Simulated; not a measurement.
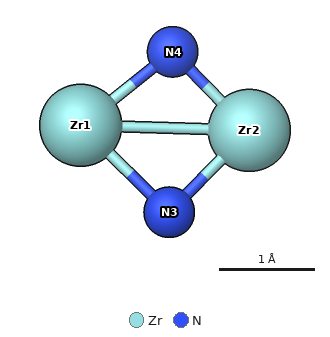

Fig. 1: The input geometry (ball-and-stick view, seen on its broad side; atoms are numbered from 1 in the order of the input). Sticks mark near contacts.

# Single-point calculation of Zr2N2 (charge +1)

System: Zr2N2, charge +1, multiplicity 2.
Method: UHF, rpa/STO-3G.

Some settings of this run were made unusual or wrong on purpose. The geometry was changed on purpose from one at this level: PBE0-D4/def2-TZVP.

Log:
```
Functional definition: HF
  name "HF"
  cite "Fock, Z. Phys. 61, 126 (1930) doi:10.1007/BF01340294"
  parent pbe
  exchange = exact_x
  correlation = 0
these checks for a lower state are left out or cut short: starts
786 factors; integrals over basis functions are off by at most 6.5e-5 eV
mean field evaluation 1: about -193454.6236 eV, gradient 2.3e1 eV
mean field evaluation 2: about -193454.6622 eV, gradient 2.3e1 eV
mean field evaluation 4: about -193458.5662 eV, gradient 3.4e0 eV
mean field evaluation 8: about -193458.8059 eV, gradient 1.4e-1 eV
mean field -193458.80637585 eV, -7109.4800032238 hartree, gradient 2.3e-6 eV, S^2 0.753353; 0 other end points of the search recorded, 0 dependent functions left out
30 core orbitals not correlated: weight in the atoms' cores, before any rotation towards them, 0.998 or more for the frozen orbitals, at most 0.001 for the correlated occupied ones
reference -193458.80637585 eV, -7109.4800032238 hartree; 17, 16 occupied and 17, 18 virtual orbitals, 786 factors
Total energy: -193467.07057769 eV, -7109.7837070399 hartree
Checks for a lower state left out: starts
```

The run was set up as follows.

The input:
```yaml
crystal:
  periodic: [false, false, false]
  atoms:
    - {symbol: Zr, position_ang: [0.078800, -0.163554, 0.936917]}
    - {symbol: Zr, position_ang: [-0.079203, 0.191070, -0.802987]}
    - {symbol: N, position_ang: [-0.392540, -0.787128, -0.115374]}
    - {symbol: N, position_ang: [0.458434, 0.674455, 0.098807]}
basis:
  gaussian: {orbitals: STO-3G}
total_charge: 1
magnetization: {spin_polarized: true, initial_magnetization: 1}
hamiltonian: {xc: {name: HF}}
correlation: {method: rpa}
scf: {omitted_lower_state_checks: [starts]}
```

Run as:
```bash
dft run in.yaml --threads 4 --pin off --events-out ev --progress --plain --max-ram 3916MiB
```

What the run reported:

| quantity | value |
| --- | --- |
| outcome | converged |
| total energy | −193467.0706 eV |
| mean-field energy | −193458.8064 eV |
| ⟨S²⟩ | 0.753 |
| SCF solution under orbital rotations | stable |
| hardware | 4 threads of Arm Neoverse V1, 23 GiB of memory available, shared host |
| wall time | 0.95 s (CPU time 3.2 s) |
| peak memory | 0.31 GiB |

The input was spoiled on purpose: squeeze. The program still converged; that alone doesn't make its numbers results for the intended system.
